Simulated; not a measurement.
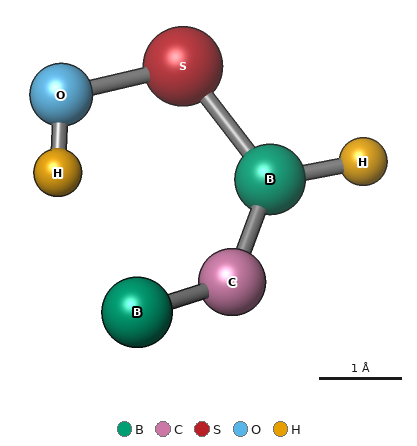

Fig. 1: The input geometry (ball-and-stick view, seen at a tilt). Bond lengths as drawn: B–C 1.40 to 1.47 Å, B–H 1.20 Å, B–S 1.78 Å, H–O 0.98 Å and O–S 1.63 Å.

# CH2B2OS: single-point calculation

System: CH2B2OS.
Method: RKS wB97M-V/def2-TZVPP.

The geometry comes from this level: PBE0-D4/def2-TZVP.

**Input**
```yaml
crystal:
  periodic: [false, false, false]
  atoms:
    - {symbol: B, position_ang: [-0.099797, 1.061820, -1.678840]}
    - {symbol: C, position_ang: [-0.952172, 0.821396, -0.591747]}
    - {symbol: B, position_ang: [-0.779575, 0.154642, 0.703586]}
    - {symbol: S, position_ang: [0.585239, -0.916904, 1.081571]}
    - {symbol: O, position_ang: [1.602300, -0.923171, -0.190070]}
    - {symbol: H, position_ang: [-1.529366, 0.279666, 1.631417]}
    - {symbol: H, position_ang: [1.173370, -0.477450, -0.955915]}
basis:
  gaussian: {orbitals: def2-TZVPP}
hamiltonian: {xc: {name: wB97M-V}}
```

Launch command:
```bash
dft run in.yaml --threads 2 --pin off --events-out ev --progress --plain --max-ram 4352MiB
```

**What the program printed**
```
Functional definition: wB97M-V
  name "wB97M-V"
  cite "Mardirossian & Head-Gordon, J. Chem. Phys. 144, 214110 (2016) doi:10.1063/1.4952647"
  cite "Becke, J. Chem. Phys. 107, 8554 (1997) doi:10.1063/1.475007"
  cite "Vydrov & Van Voorhis, J. Chem. Phys. 133, 244103 (2010) doi:10.1063/1.3521275"
  # Of w^i u^j: cxij and so on, Table III.
  parameter omega = 0.3/bohr
  parameter cx = 0.15
  parameter cx01 = 1.007
  parameter cx10 = 0.259
  parameter css00 = 0.443
  parameter css04 = -1.437
  parameter css10 = -4.535
  parameter css20 = -3.390
  parameter css43 = 4.278
  parameter cos00 = 1.000
  parameter cos10 = 1.358
  parameter cos20 = 2.924
  parameter cos21 = -8.812
  parameter cos60 = -1.390
  parameter cos61 = 9.142
  parameter b = 6.0
  parameter c = 0.01
  gx(w, u) = 1 - cx + cx01*u + cx10*w
  gss(w, u) = css00 + css04*u^4 + css10*w + css20*w^2 + css43*w^4*u^3
  gos(w, u) = cos00 + cos10*w + (cos20 + cos21*u)*w^2 + (cos60 + cos61*u)*w^6
  exchange = spin_sum(e_x_unif_sr(omega)*gx(b97_w, b97_u_x)) + cx*exact_x_sr(omega) + exact_x_lr(omega)
  correlation = spin_sum(e_c_pw_mod_same_spin*gss(b97_w, b97_u_same))
      + integral(e_c_pw_mod_opposite_spin*gos(b97_w_opposite, b97_u_opposite)) + vv10(b, c)
1078 factors; their error is unknown
245 factors; integrals over basis functions are off by at most 9.3e-6 eV
mean field evaluation 1: about -15289.5187 eV, gradient 5.8e1 eV
mean field evaluation 2: about -15276.6979 eV, gradient 9.0e1 eV
mean field evaluation 4: about -15297.8886 eV, gradient 8.7e0 eV
mean field evaluation 8: about -15298.1738 eV, gradient 4.8e-1 eV
mean field evaluation 16: about -15298.1908 eV, gradient 4.7e-2 eV
mean field evaluation 32: about -15298.1913 eV, gradient 2.0e-5 eV
mean field -15298.19134118 eV, -562.1981623018 hartree, gradient 4.3e-5 eV, S^2 0.000000; 2 other end points of the search recorded, 0 dependent functions left out
reference -15298.19138816 eV, -562.1981640284 hartree; 21, 21 occupied and 173, 173 virtual orbitals, 1078 factors
Total energy: -15298.19138816 eV, -562.1981640284 hartree
```

**Key numbers**

```tsv
quantity	value
outcome	converged
total energy	−15298.1914 eV
SCF solution under orbital rotations	stable
hardware	2 threads of Intel Xeon @ 2.50GHz, 163 GiB of memory available, shared host
wall time	31 s (CPU time 60 s)
peak memory	0.69 GiB
```
